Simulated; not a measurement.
# Nb₃Sn: density of states, PBEsol and r²SCAN

Nb₃Sn, cubic, space group Pm3̄n (No. 223); a = 5.282 Å. The same cell was run with PBEsol and r²SCAN. Each set counts from its own Fermi level. Curves are smoothed (Gaussian, σ = 0.1 eV).

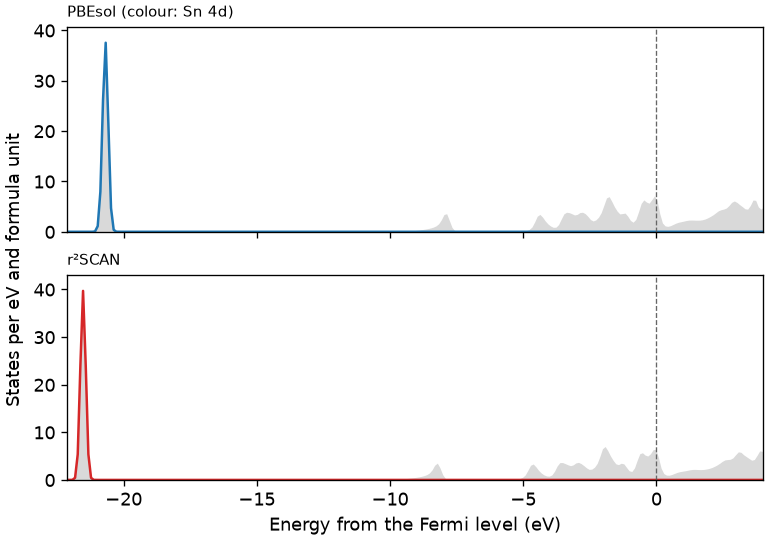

Means are taken over the group of filled bands that holds most of a shell.

| level | states at the Fermi level (per eV and formula unit) | mean energy of filled Sn 4d (eV) | mean energy of filled Sn 5s (eV) |
| --- | --- | --- | --- |
| PBEsol | 8.6 | −20.69 | −8.07 |
| r²SCAN | 8.0 | −21.53 | −8.42 |

Counted from the Fermi level, the filled Sn 4d states lie at −20.69 eV on average with PBEsol and at −21.53 eV with r²SCAN.

The run has no spin–orbit coupling, which matters for Sn.

Unless a measurement is named, the values are calculated.

What the underlying runs cost (SCF, bands and DOS, Nb3Sn, 8 atoms, k-mesh 6×6×6, dense mesh 10×10×10), all on 4 threads of Arm Neoverse V2, shared host:

| level | cutoff | wall time |
| --- | --- | --- |
| PBEsol | 420 eV | 21 s |
| r2SCAN | 500 eV | 33 s |
